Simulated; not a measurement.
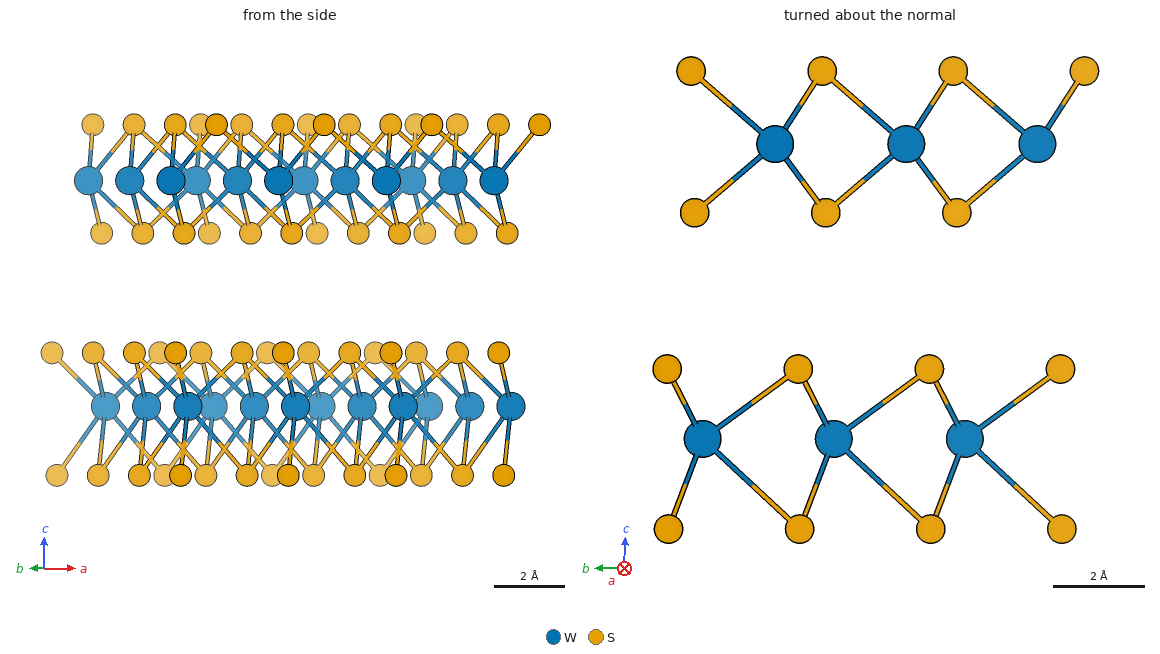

A ball-and-stick picture of a periodic slab, seen from the side and turned about the normal. The surface normal points up in side views; the vacuum is left out. 4×3 cells are drawn in the plane, with atoms at the edges repeated.

The cell holds 2 W, 4 S.

### Give the termination of both faces.

The top face ends in S, the bottom face in S. The two faces are alike.

### What is the thickness of the slab?

About 10 Å from the lowest to the highest atom.

### What layers make up the slab, from top to bottom?

Six planes: S / W / S / S / W / S.

The structure comes from a structure listed in the Materials Project. The cell was then strained or its atoms displaced on purpose. It was the input of a calculation with the program.

At this level of theory the run's own cell isn't at rest (stretched, at -4 GPa and forces up to 4.8 eV/Å), so its distances can differ from those at equilibrium, the more so the softer the solid.

The PBEsol single point behind this (6 atoms in its input) took 76 s of wall time on one thread of Intel Xeon Platinum 8488C (Sapphire Rapids), with a peak memory of 1 GiB. The host was shared, and the program was a development build.
